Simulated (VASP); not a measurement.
# CuI: electron bands, by element

Marshite (CuI), cubic, space group F4̄3m (No. 216), a = 6.063 Å. Calculated in VASP with the r²SCAN functional (a plane-wave cutoff of 350 eV and 6 × 6 × 6 k-points). The size of the dots shows how much of each state lies on each element, as shares of the weight projected on atoms.

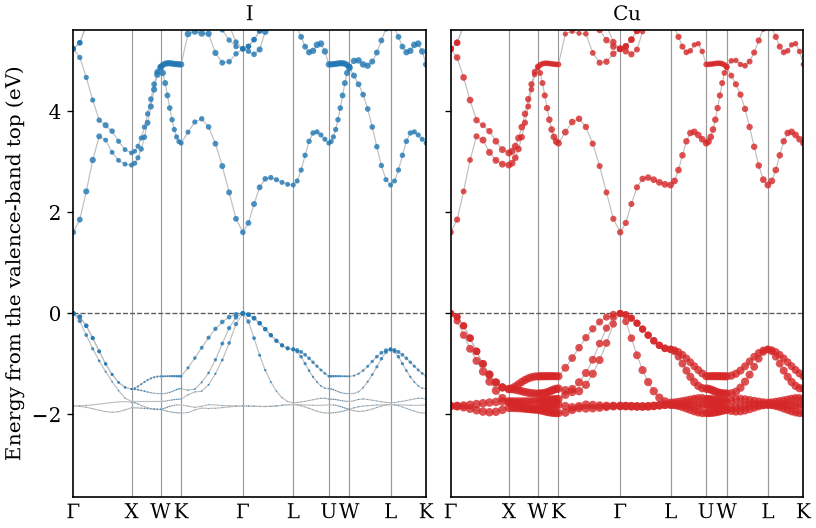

At the valence-band top, at Γ, 69 % of the weight lies on Cu and 31 % on I. At the conduction-band bottom, at Γ, 56 % of the weight lies on Cu and 44 % on I. Both band edges lie at Γ on this path. The smallest gap on the path, 1.61 eV, is a vertical one to within 0.01 eV. No spin–orbit coupling is included, which for I changes the bands noticeably.

The run (VASP, SCF and bands, r2SCAN, CuI, 2 atoms, k-mesh 6×6×6, cutoff 350 eV) took 29 s on 4 MPI ranks of Intel Xeon 6975P-C (Granite Rapids), shared host.
